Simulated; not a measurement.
# SiHCl2 radical: a spread of methods and bases

Aim: run SiHCl2 radical under a spread of inputs, and see what each costs and gives.

Computed with an electronic-structure code, Gaussian basis. Level: the settings change from run to run.

## Step 1: The geometry

An earlier PBE0-D4 in a triple-zeta def2 set relaxation fixed the geometry.

SMILES `Cl[SiH]Cl`, 4 atoms, charge 0, spin multiplicity 2.

Atoms are counted from 1 here; the program's logs count them from 0.

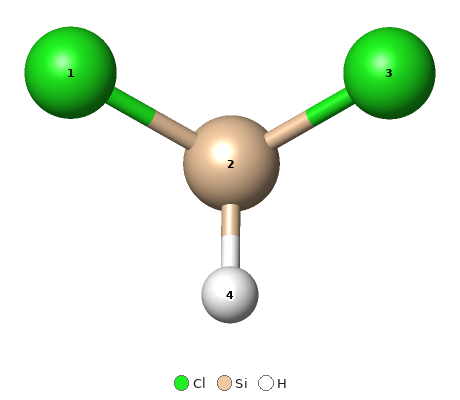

The geometry (chlorine green, silicon light orange, hydrogen white); atoms are numbered from 1 in the order of the file.

## Step 2: wB97/aug-cc-pVDZ

This run has charge +1, multiplicity 1, a grid of angular degree 23.

File in.yaml:

```yaml
crystal:
  periodic: [false, false, false]
  atoms:
    - {symbol: Cl, position_ang: [-1.646644, 0.177814, 0.889382]}
    - {symbol: Si, position_ang: [0.187626, -0.414158, 0.199985]}
    - {symbol: Cl, position_ang: [0.250858, -0.281336, -1.841739]}
    - {symbol: H, position_ang: [1.208160, 0.517690, 0.752372]}
basis:
  gaussian: {orbitals: aug-cc-pVDZ, final_grid: {core_spheres: 8, valence_spheres: 7, degree: 23}}
total_charge: 1
hamiltonian: {xc: {name: wB97}}
output: {forces: true}
```

Command:

```sh
$ dft run in.yaml --threads 2 --pin off --events-out ev --progress --plain --max-ram 32768MiB --backend cpu
```

Standard output:

```text
Functional definition: wB97
  name "wB97"
  cite "Chai & Head-Gordon, J. Chem. Phys. 128, 084106 (2008) doi:10.1063/1.2834918"
  cite "Becke, J. Chem. Phys. 107, 8554 (1997) doi:10.1063/1.475007"
  parameter omega = 0.4/bohr
  parameter cx1 = 1.13116
  parameter cx2 = -2.74915
  parameter cx3 = 12.0900
  parameter cx4 = -5.71642
  parameter css1 = -2.55352
  parameter css2 = 11.8926
  parameter css3 = -26.9452
  parameter css4 = 17.0927
  parameter cos1 = 3.99051
  parameter cos2 = -17.0066
  parameter cos3 = 1.07292
  parameter cos4 = 8.88211
  # The coefficients of nought are those of the uniform gas.
  exchange = spin_sum(e_x_unif_sr(omega)*poly(b97_u_x, 1, cx1, cx2, cx3, cx4)) + exact_x_lr(omega)
  correlation = spin_sum(e_c_pw_same_spin*poly(b97_u_same, 1, css1, css2, css3, css4))
      + integral(e_c_pw_opposite_spin*poly(b97_u_opposite, 1, cos1, cos2, cos3, cos4))
1043 factors; their error is unknown
366 factors; integrals over basis functions are off by at most 3.0e-5 eV
mean field evaluation 1: about -32928.4222 eV, gradient 2.9e1 eV
mean field evaluation 2: about -32929.6112 eV, gradient 2.4e1 eV
mean field evaluation 4: about -32931.1873 eV, gradient 6.0e-1 eV
mean field evaluation 8: about -32931.1411 eV, gradient 7.7e-2 eV
mean field evaluation 16: about -32931.1412 eV, gradient 6.1e-5 eV
mean field -32931.14117093 eV, -1210.1971165025 hartree, gradient 6.1e-5 eV, S^2 0.000000; 0 other end points of the search recorded, 0 dependent functions left out
the calculation of the forces begins
reference -32931.14115484 eV, -1210.1971159112 hartree; 24, 24 occupied and 66, 66 virtual orbitals, 1043 factors
Total energy: -32931.14115484 eV, -1210.1971159112 hartree
Atom 0 at    -1.646644     0.177814     0.889382 Å, force     1.111755    -1.229321    -0.127474 eV/Å
Atom 1 at     0.187626    -0.414158     0.199985 Å, force    -1.760862     3.197137    -1.761015 eV/Å
Atom 2 at     0.250858    -0.281336    -1.841739 Å, force     0.094130    -0.983078     1.337377 eV/Å
Atom 3 at     1.208160     0.517690     0.752372 Å, force     0.554977    -0.984738     0.551112 eV/Å
Dipole moment:     0.547112    -0.299601     0.430494 e Å
```

Wall time 1.9 s (2 threads, shared host).

Largest force 4.053 eV/Å.

## Step 3: BHLYP/def2-SVP

This run has atoms shaken by 0.15 Å, D3(BJ) with three-body dispersion.

File in.yaml:

```yaml
crystal:
  periodic: [false, false, false]
  atoms:
    - {symbol: Cl, position_ang: [-1.744839, 0.554433, 0.818416]}
    - {symbol: Si, position_ang: [0.122819, -0.554279, -0.031114]}
    - {symbol: Cl, position_ang: [0.328953, -0.077427, -1.777582]}
    - {symbol: H, position_ang: [1.147099, 0.535864, 0.785202]}
basis:
  gaussian: {orbitals: def2-SVP}
magnetization: {spin_polarized: true, initial_magnetization: 1}
hamiltonian: {xc: {name: BHLYP}, dispersion: d3bjatm}
```

Launched as before.

Standard output:

```text
Functional definition: BHLYP
  name "BHLYP"
  cite "Becke, J. Chem. Phys. 98, 1372 (1993) doi:10.1063/1.464304"
  cite "Becke, Phys. Rev. A 38, 3098 (1988) doi:10.1103/PhysRevA.38.3098"
  cite "Lee, Yang & Parr, Phys. Rev. B 37, 785 (1988) doi:10.1103/PhysRevB.37.785"
  parameter a = 0.5
  exchange = (1 - a)*b88_x + a*exact_x
  correlation = lyp_c
539 factors; integrals over basis functions are off by at most 7.5e-4 eV
mean field evaluation 1: about -32927.3792 eV, gradient 1.1e1 eV
mean field evaluation 2: about -32927.6060 eV, gradient 1.1e1 eV
mean field evaluation 4: about -32928.3297 eV, gradient 3.5e-1 eV
mean field evaluation 8: about -32928.3337 eV, gradient 1.4e-2 eV
mean field evaluation 16: about -32928.3337 eV, gradient 6.4e-5 eV
mean field -32928.33372673 eV, -1210.0939448311 hartree, gradient 6.4e-5 eV, S^2 0.757914; 0 other end points of the search recorded, 0 dependent functions left out
reference -32928.33386133 eV, -1210.0939497776 hartree; 25, 24 occupied and 34, 35 virtual orbitals, 539 factors
Total energy: -32928.52785260 eV, -1210.1010788254 hartree
```

Wall time 1.8 s (2 threads, shared host).

⟨S²⟩ 0.758.

## Step 4: PBE0/aug-pcseg-2

Options: multiplicity 4, restricted open-shell orbitals, D4 dispersion, relativity set to none, the search for lower states set to full.

File in.yaml:

```yaml
crystal:
  periodic: [false, false, false]
  atoms:
    - {symbol: Cl, position_ang: [-1.646644, 0.177814, 0.889382]}
    - {symbol: Si, position_ang: [0.187626, -0.414158, 0.199985]}
    - {symbol: Cl, position_ang: [0.250858, -0.281336, -1.841739]}
    - {symbol: H, position_ang: [1.208160, 0.517690, 0.752372]}
basis:
  gaussian: {orbitals: aug-pcseg-2}
magnetization: {spin_polarized: false, initial_magnetization: 3}
hamiltonian: {xc: {name: PBE0}, dispersion: d4, pseudopotentials: {relativity: none}}
scf: {lower_state_search: full}
output: {forces: true}
```

Launched as before.

Standard output:

```text
Functional definition: PBE0
  name "PBE0"
  cite "Adamo & Barone, J. Chem. Phys. 110, 6158 (1999) doi:10.1063/1.478522"
  cite "Perdew, Burke & Ernzerhof, Phys. Rev. Lett. 77, 3865 (1996) doi:10.1103/PhysRevLett.77.3865"
  parent pbe
  parameter a = 0.25
  parameter kappa = 0.804
  parameter beta = 0.06672455060314922
  exchange = (1 - a)*pbe_x(kappa = kappa, mu = beta*pi^2/3) + a*exact_x
  correlation = pbe_c(beta = beta)
1089 factors; their error is unknown
mean field evaluation 1: about -32922.1093 eV, gradient 1.5e1 eV
mean field evaluation 2: about -32916.5653 eV, gradient 3.4e1 eV
mean field evaluation 4: about -32923.0277 eV, gradient 4.2e0 eV
mean field evaluation 8: about -32923.1096 eV, gradient 1.3e-1 eV
mean field evaluation 16: about -32923.2942 eV, gradient 2.8e-3 eV
mean field evaluation 32: about -32923.2942 eV, gradient 8.3e-5 eV
mean field evaluation 64: about -32923.2111 eV, gradient 5.1e-2 eV
mean field evaluation 96: about -32871.0562 eV, gradient 1.8e2 eV
mean field evaluation 128: about -32873.2434 eV, gradient 1.3e2 eV
mean field evaluation 160: about -32923.0990 eV, gradient 1.4e0 eV
mean field evaluation 192: about -32912.7356 eV, gradient 4.6e1 eV
mean field evaluation 224: about -32923.2942 eV, gradient 2.7e-6 eV
mean field evaluation 256: about -32922.8971 eV, gradient 3.9e0 eV
mean field evaluation 288: about -32923.2942 eV, gradient 3.3e-4 eV
mean field -32923.29424065 eV, -1209.9087471335 hartree, gradient 6.3e-6 eV, S^2 3.750000; 15 other end points of the search recorded, 0 dependent functions left out
the calculation of the forces begins
reference -32923.29429207 eV, -1209.9087490233 hartree; 26, 23 occupied and 147, 150 virtual orbitals, 1089 factors
Total energy: -32923.39003365 eV, -1209.9122674615 hartree
Atom 0 at    -1.646644     0.177814     0.889382 Å, force    -3.182747     0.906602     1.631275 eV/Å
Atom 1 at     0.187626    -0.414158     0.199985 Å, force     2.705098    -0.758003     2.007133 eV/Å
Atom 2 at     0.250858    -0.281336    -1.841739 Å, force     0.491191     0.017624    -3.656928 eV/Å
Atom 3 at     1.208160     0.517690     0.752372 Å, force    -0.013543    -0.166223     0.018519 eV/Å
Dipole moment:    -0.093754     0.023551    -0.069103 e Å
```

Wall time 90 s (2 threads, shared host); peak memory 0.74 GiB.

Largest force 3.690 eV/Å, dipole 0.57 D.

## Step 5: BHLYP/def2-SVP

Options: restricted open-shell orbitals, finite nuclei.

File in.yaml:

```yaml
crystal:
  periodic: [false, false, false]
  atoms:
    - {symbol: Cl, position_ang: [-1.646644, 0.177814, 0.889382]}
    - {symbol: Si, position_ang: [0.187626, -0.414158, 0.199985]}
    - {symbol: Cl, position_ang: [0.250858, -0.281336, -1.841739]}
    - {symbol: H, position_ang: [1.208160, 0.517690, 0.752372]}
basis:
  gaussian: {orbitals: def2-SVP, nuclear_model: gaussian}
magnetization: {spin_polarized: false, initial_magnetization: 1}
hamiltonian: {xc: {name: BHLYP}}
```

Same command.

Standard output:

```text
Functional definition: BHLYP
  name "BHLYP"
  cite "Becke, J. Chem. Phys. 98, 1372 (1993) doi:10.1063/1.464304"
  cite "Becke, Phys. Rev. A 38, 3098 (1988) doi:10.1103/PhysRevA.38.3098"
  cite "Lee, Yang & Parr, Phys. Rev. B 37, 785 (1988) doi:10.1103/PhysRevB.37.785"
  parameter a = 0.5
  exchange = (1 - a)*b88_x + a*exact_x
  correlation = lyp_c
537 factors; integrals over basis functions are off by at most 1.2e-3 eV
mean field evaluation 1: about -32929.4619 eV, gradient 1.2e1 eV
mean field evaluation 2: about -32929.4620 eV, gradient 1.2e1 eV
mean field evaluation 4: about -32929.9720 eV, gradient 1.2e0 eV
mean field evaluation 8: about -32929.9798 eV, gradient 1.0e-2 eV
mean field evaluation 16: about -32865.5127 eV, gradient 1.6e2 eV
mean field -32929.97982825 eV, -1210.1544379463 hartree, gradient 1.9e-5 eV, S^2 0.750000; 0 other end points of the search recorded, 0 dependent functions left out
reference -32929.97996193 eV, -1210.1544428587 hartree; 25, 24 occupied and 34, 35 virtual orbitals, 537 factors
Total energy: -32929.97996193 eV, -1210.1544428587 hartree
```

It took 1.7 s on 2 threads, shared host.

## Step 6: wB97/aug-pcseg-2

in.yaml, as its differences from that of step 5:

```diff
@@ -8,4 +8,5 @@
 basis:
-  gaussian: {orbitals: def2-SVP, nuclear_model: gaussian}
-magnetization: {spin_polarized: false, initial_magnetization: 1}
-hamiltonian: {xc: {name: BHLYP}}
+  gaussian: {orbitals: aug-pcseg-2}
+magnetization: {spin_polarized: true, initial_magnetization: 1}
+hamiltonian: {xc: {name: wB97}}
+output: {forces: true}
```

The command is unchanged.

Standard output:

```text
Functional definition: wB97
  name "wB97"
  cite "Chai & Head-Gordon, J. Chem. Phys. 128, 084106 (2008) doi:10.1063/1.2834918"
  cite "Becke, J. Chem. Phys. 107, 8554 (1997) doi:10.1063/1.475007"
  parameter omega = 0.4/bohr
  parameter cx1 = 1.13116
  parameter cx2 = -2.74915
  parameter cx3 = 12.0900
  parameter cx4 = -5.71642
  parameter css1 = -2.55352
  parameter css2 = 11.8926
  parameter css3 = -26.9452
  parameter css4 = 17.0927
  parameter cos1 = 3.99051
  parameter cos2 = -17.0066
  parameter cos3 = 1.07292
  parameter cos4 = 8.88211
  # The coefficients of nought are those of the uniform gas.
  exchange = spin_sum(e_x_unif_sr(omega)*poly(b97_u_x, 1, cx1, cx2, cx3, cx4)) + exact_x_lr(omega)
  correlation = spin_sum(e_c_pw_same_spin*poly(b97_u_same, 1, css1, css2, css3, css4))
      + integral(e_c_pw_opposite_spin*poly(b97_u_opposite, 1, cos1, cos2, cos3, cos4))
1035 factors; their error is unknown
392 factors; integrals over basis functions are off by at most 4.1e-5 eV
mean field evaluation 1: about -32941.0057 eV, gradient 1.1e1 eV
mean field evaluation 2: about -32941.5848 eV, gradient 7.3e0 eV
mean field evaluation 4: about -32941.8486 eV, gradient 4.1e-1 eV
mean field evaluation 8: about -32941.8326 eV, gradient 7.4e-2 eV
mean field evaluation 16: about -32941.8327 eV, gradient 6.8e-5 eV
mean field -32941.83269917 eV, -1210.5900229182 hartree, gradient 6.8e-5 eV, S^2 0.752519; 0 other end points of the search recorded, 0 dependent functions left out
the calculation of the forces begins
reference -32941.83268330 eV, -1210.5900223350 hartree; 25, 24 occupied and 148, 149 virtual orbitals, 1035 factors
Total energy: -32941.83268330 eV, -1210.5900223350 hartree
Atom 0 at    -1.646644     0.177814     0.889382 Å, force     0.136314    -0.057531    -0.059771 eV/Å
Atom 1 at     0.187626    -0.414158     0.199985 Å, force    -0.055641     0.163784    -0.066302 eV/Å
Atom 2 at     0.250858    -0.281336    -1.841739 Å, force    -0.014637    -0.021001     0.157645 eV/Å
Atom 3 at     1.208160     0.517690     0.752372 Å, force    -0.066036    -0.085251    -0.031572 eV/Å
Dipole moment:     0.183709    -0.035092     0.133544 e Å
```

It took 14 s on 2 threads, shared host; peak memory 0.46 GiB.

Largest force 0.185 eV/Å, dipole 1.10 D, ⟨S²⟩ 0.753.

(Continued in part 2 of 2.)
